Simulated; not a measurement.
# Single-point calculation, with input and output: C3N4

System: C3N4 (R3m, 7 atoms in the cell).
Method: DFT PBEsol, scalar-relativistic, plane waves, PAW, no spin polarisation.

The structure derives from a Materials Project entry.

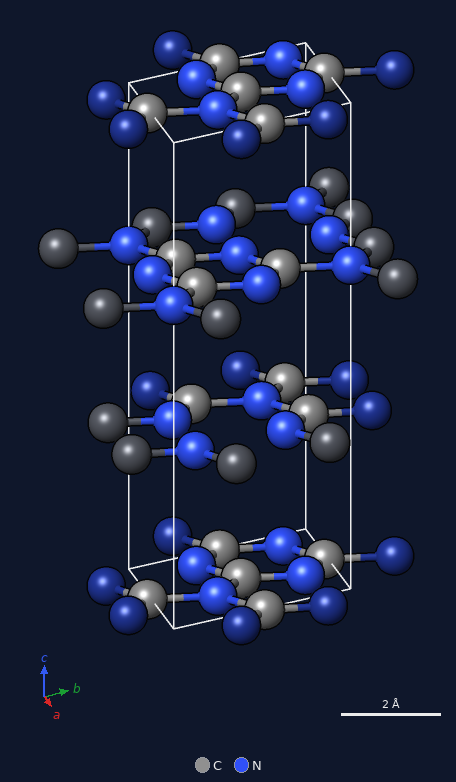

Fig. 1: The input geometry (ball-and-stick view of the cell 3 times as large as that of the calculation, set on its symmetry axes, seen slightly off an axis; neighbours outside the cell are drawn fainter). An atom can appear more than once, as a periodic image.

Input file
```yaml
crystal:
  lattice:
    - [2.3778538778, 1.3728545765, 3.4003990364]
    - [-2.3778538778, 1.3728545765, 3.4003990364]
    - [0.0, -2.7457091529, 3.4003990364]
  atoms:
    - { symbol: C, position: [0.4903063008, 0.4903063008, 0.0188554247] }
    - { symbol: C, position: [0.4903063008, 0.0188554247, 0.4903063008] }
    - { symbol: C, position: [0.0188554247, 0.4903063008, 0.4903063008] }
    - { symbol: "N", position: [0.6604506603, 0.1696988423, 0.1696988423] }
    - { symbol: "N", position: [0.1696988423, 0.1696988423, 0.6604506603] }
    - { symbol: "N", position: [0.6656826288, 0.6656826288, 0.6656826288] }
    - { symbol: "N", position: [0.1696988423, 0.6604506603, 0.1696988423] }
basis:
  ecutwfc: 420
kpoints:
  mp_grid: { grid: [6, 6, 6] }
hamiltonian:
  xc: pbesol
scf:
  occupations: { method: gaussian, width: 0.02 }
output:
  forces: false
  stress: false
  eigenvalues: true
  eigenstates:
    kpoints:
      - [0.0, 0.0, 0.0]
      - [0.007568944, -0.007568944, 0.0]
      - [-0.007568944, 0.007568944, 0.0]
      - [0.004369932, 0.004369932, -0.008739864]
      - [-0.004369932, -0.004369932, 0.008739864]
      - [0.010823806, 0.010823806, 0.010823806]
      - [-0.010823806, -0.010823806, -0.010823806]
      - [0.00844206, -0.002262043, -0.006180017]
      - [-0.00844206, 0.002262043, 0.006180017]
      - [0.013005638, 0.002301535, 0.007653587]
      - [-0.013005638, -0.002301535, -0.007653587]
      - [0.010743595, 0.010743595, 0.00147357]
      - [-0.010743595, -0.010743595, -0.00147357]
      - [0.013142041, 0.004402177, 0.001203165]
      - [-0.013142041, -0.004402177, -0.001203165]
      - [0.0, 0.0, 0.0]
      - [0.007568944, -0.007568944, 0.0]
      - [-0.007568944, 0.007568944, 0.0]
      - [0.004369932, 0.004369932, -0.008739864]
      - [-0.004369932, -0.004369932, 0.008739864]
      - [0.010823806, 0.010823806, 0.010823806]
      - [-0.010823806, -0.010823806, -0.010823806]
      - [0.00844206, -0.002262043, -0.006180017]
      - [-0.00844206, 0.002262043, 0.006180017]
      - [0.013005638, 0.002301535, 0.007653587]
      - [-0.013005638, -0.002301535, -0.007653587]
      - [0.010743595, 0.010743595, 0.00147357]
      - [-0.010743595, -0.010743595, -0.00147357]
      - [0.013142041, 0.004402177, 0.001203165]
      - [-0.013142041, -0.004402177, -0.001203165]
    e_range: [-2.766108, 2.766108]
checkpoint:
  read: start.run
  write: ck
  compress: false
  write_wavefunctions: false
  write_every: 100000
```

Run on 2 threads of Arm Neoverse V2, 24 GiB of memory available, shared host.

Run as:
```bash
dft run input.yaml --threads 2 --pin off --max-ram 5120MiB --backend cpu --events-out ev --progress --plain --runs-dir out
```

Log
```
Warning: checkpoint.read: basis.xc_grid differs: saved 2, current 1 (points along each axis for each point of the dense box; where the key is left out runs that use forces, runs that use the stress, dielectric runs by a finite field, finite-displacement phonons, runs of phonons.displacement_patterns under a GGA or a meta-GGA, phonons by method: dfpt, dielectric runs by the response, runs on support functions, runs on PAW files under a meta-GGA or a hybrid on one, runs at kind: all_electron or under a hybrid on a GGA, runs under a text's formulas of a gradient, and runs on PAW files that evaluate rPW86 or Becke's exchange or LYP's correlation can take a finer level, which can go by the root key accuracy; a number is taken as typed: the saved number, typed, holds this deck to the state's level, where the deck is accepted there); the SCF iterates at this deck's level from the saved density; a trajectory continued from that state goes on on another energy surface; basis.xc_grid: 2, typed and accepted, keeps it on the saved one
Engine: dft, aarch64-unknown-linux-gnu
Pseudopotentials: kind: paw
Pseudopotential: C, paw, valence charge 4, recommended cutoff 420 eV (normal), C.paw
Pseudopotential: N, paw, valence charge 5, recommended cutoff 420 eV (normal), N.paw
Functional definition: PBEsol
  exchange = pbesol_x
  correlation = pbesol_c
Crystal: 7 atoms, lattice volume = 66.603 Å³
Basis set: ecut = 420 eV, 1295 PW (Γ)
Bands: 23, of which v1, the nominal top of the filled ones, is band 16 counted from 1 (15 counted from 0)
Symmetry: 6 space group operations
Space group: R3m (ITA 160), of the structure as read, at distance tolerance 4.1e-5 Å
k-points: 32 of 216 (time reversal used)
Non-local potential: C, projectors of the file, l = 0: 2, l = 1: 2, l = 2: 1
Non-local potential: N, projectors of the file, l = 0: 2, l = 1: 2, l = 2: 1
PAW form: soft (Blöchl's): semilocal exchange-correlation on the pseudo side does not see the compensation charge
PAW frozen core: C, regenerated for the run's functional, and the local potential with it (the file was generated under x = pbe(κ = 0.804, μ = 0.2195149727645171), c = pbe(β = 0.06672455060314922))
PAW frozen core: N, regenerated for the run's functional, and the local potential with it (the file was generated under x = pbe(κ = 0.804, μ = 0.2195149727645171), c = pbe(β = 0.06672455060314922))
PAW one-centre angular grid: C, 110 points (default); XC on 64 Gauss nodes
PAW one-centre angular grid: N, 110 points (default); XC on 64 Gauss nodes
Initial density: read from a saved state, or passed on in memory by an earlier SCF of this step, an earlier step, the calling program or the single point that the run made first
Initial wavefunctions: pseudopotential atomic-orbital guess
Functional: x = pbesol(κ = 0.804, μ = 0.12345679012345678), c = pbesol(β = 0.046)
iter 1 solved again at ethr=7.29e-8 eV; its pass at ethr=3.10e-3 eV (dr2=2.33e-5 eV) is discarded
SCF iter   1: F=—  HF=-2252.248907 eV  |F-HF|=—  |Δ(HF+E_count)|=         —  Δρ=1.63e-5  dr2=5.55e-8  ethr=7.29e-8  ⟨swp⟩=3.2  Hψ=5870  notcnv=0
preconditioner: auto → none  [insulator: Δε(μ)=1.266 eV  Ē_g=15.973 eV  σ=0.020 eV  W_gap=1.00  n_scr=14 (ndim 8)  ℏωp=25.7 eV  f_vac=0.098  D(μ)=0.00/eV (n_scr^D=0)  ε∞_Penn≈3.6]
SCF iter   2: F=-2252.248907 eV  HF=-2252.248907 eV  |F-HF|=2.75e-8  |Δ(HF+E_count)|=   6.35e-8  Δρ=8.38e-6  dr2=1.48e-8  ethr=1.73e-10  ⟨swp⟩=5.6  Hψ=2254  notcnv=0
SCF 1 converged in 2 iterations: F = -2252.248907 eV  dr2 = 1.48e-8
  greatest PAW one-centre occupation: 0.812 electrons in one spin orbital (limit 2), on the N atom at site 6 (counted from 0), in its partial waves of l = 0
NSCF: frozen V_eff on 30 k-points
SCF converged after 2 iterations
Free energy (F): -2252.248907 eV
Harris-Foulkes:  -2252.248907 eV  (|F-HF|=2.75e-8)
Internal energy: -2252.248907 eV  (E = F + TS)
E sigma→0 (E₀):  -2252.248907 eV
Fermi energy:    6.354144 eV
--- Per-component energies (eV) ---
  E_band       = -133.202927
  E_kinetic    = 796.700628
  E_local      = -1719.326340  (includes V_loc(G=0)·N_el)
  E_nonlocal   = 266.234056
  E_hartree    = 548.712645
  E_xc         = -376.025748
  E_vxc        = -474.977491  (∫ρ·V_xc dr)
  E_paw        = -777.854383  (= ΣΔE_a)
  E_vpaw       = -99.259108  (= ΣTr[D̂ρ^β])
  E_aug_tail   = 0.000416  (compensation charges beyond the density's cutoff)
  E_ewald      = -990.865878
  E_core_change = 0.175697  (= ΣΔE_core)
  E_smearing   = -0.000000  (= −TS)
  E_closure    = -0.000000  (closes the sum)
  Σ components = -2252.248907   (vs F -2252.248907, Δ=0.00e0)
--- Band table (eV; the first three rows and the last of 32) ---
  k-point 0: bands = ["-17.0326", "-12.6483", "-12.2915", "-12.2915", "-8.8339", "-8.8339", "-3.3590", "-2.1964", "-1.2727", "-1.1259", "-1.1259", "1.7138", "1.7138", "2.7468", "5.7211", "5.7211", "6.9872", "6.9872", "9.7045", "12.0932", "12.2573", "12.4472", "12.4472"]
  k-point 1: bands = ["-16.8928", "-13.4321", "-12.3848", "-11.9458", "-8.5302", "-8.2405", "-3.5809", "-2.0936", "-1.8262", "-1.2836", "-0.7915", "1.0248", "1.5880", "3.0519", "5.1579", "5.6101", "7.2876", "7.4998", "10.0436", "12.2909", "12.3917", "12.9126", "13.0806"]
  k-point 2: bands = ["-16.5095", "-14.4296", "-12.5468", "-11.8318", "-7.8328", "-6.8298", "-4.2099", "-3.2922", "-1.7838", "-1.4919", "0.0078", "0.2702", "1.3641", "3.2074", "3.7826", "5.3777", "7.8990", "8.6559", "10.9476", "12.4237", "12.5331", "14.2867", "14.6834"]
  k-point 31: bands = ["-16.8901", "-12.6933", "-12.3414", "-12.3414", "-8.8827", "-8.8827", "-3.4975", "-3.3333", "-1.2783", "-1.1127", "-1.1127", "2.1835", "2.1835", "3.1306", "5.6873", "5.6873", "7.4348", "7.4348", "11.9173", "12.5562", "12.5562", "12.8871", "14.6109"]
```

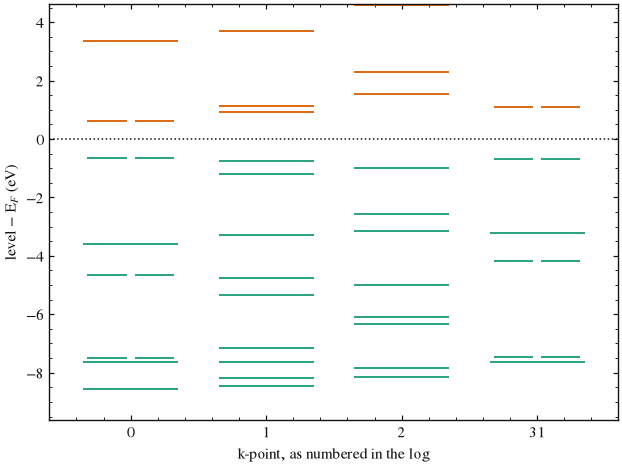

Fig. 2: Kohn–Sham levels near the Fermi level (dotted) at the few k-points that the log prints; levels within 0.02 eV of each other stand side by side. Among these points the highest filled and lowest empty levels are 1.27 eV apart, which is the gap on the mesh.

Summary

| quantity | value |
| --- | --- |
| outcome | converged |
| space group (tolerance 0.01 Å) | R3m (160) |
| electrons treated | 32 |
| free energy | −2252.2489 eV |
| Fermi energy | 6.354 eV |
| gap on the k-point mesh | 1.27 eV |
| wall time | 3.7 s (CPU time 7.2 s) |
| peak memory | 0.33 GiB |
